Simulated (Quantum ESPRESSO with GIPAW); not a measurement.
# NMR shieldings of SiO₂ by LDA, PBEsol and PBE

Cristobalite (SiO₂), space group P4₁2₁2, No. 92. The magnetic shielding tensors come from the GIPAW calculations (LDA, PBEsol and PBE, Quantum ESPRESSO), after the atoms had been relaxed with PBE in the given cell. Atoms, cutoff and mesh are the same in all of them. The shieldings leave out the macroscopic shape term, which is the same for all sites.

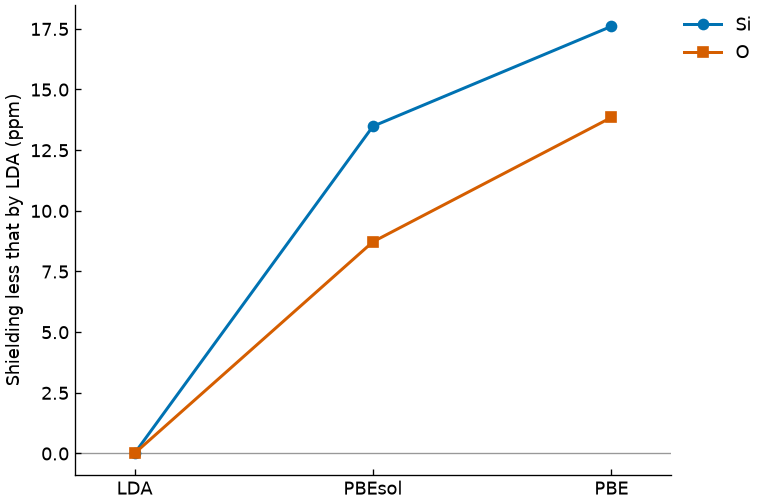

| site | neighbours | LDA (ppm) | PBEsol (ppm) | PBE (ppm) |
| --- | --- | --- | --- | --- |
| Si | four O at 1.63 Å, all of them bridging | 414.1 | 427.6 | 431.7 |
| O | the bridge Si–O–Si (angle 143°) | 198.6 | 207.4 | 212.5 |

Si answers more to the functional: its shielding spans 17.6 ppm, that of O 13.8 ppm. Shieldings of different functionals shouldn't be mixed: a shift needs its reference from the same one.

Wall times in the study that this comes from, which may hold more runs than are used here (SiO2, 12 atoms, k-mesh 3×3×2, cutoff 55 Ry), all on 4 MPI ranks of Arm Neoverse V1, shared host:

| program | run | level | wall time |
| --- | --- | --- | --- |
| Quantum ESPRESSO's pw.x | SCF | PBE | 58 s |
| Quantum ESPRESSO's gipaw.x | NMR shieldings | PBE | 3 min |
| Quantum ESPRESSO's pw.x | SCF | LDA | 44 s |
| Quantum ESPRESSO's gipaw.x | NMR shieldings | LDA | 2.8 min |
| Quantum ESPRESSO's pw.x | SCF | PBEsol | 76 s |
| Quantum ESPRESSO's gipaw.x | NMR shieldings | PBEsol | 3 min |

Each time is that of one step. Some steps read the files of earlier runs, which need not all be listed here.

[This study's Quantum ESPRESSO runs used a patched development version (8.0dev).]
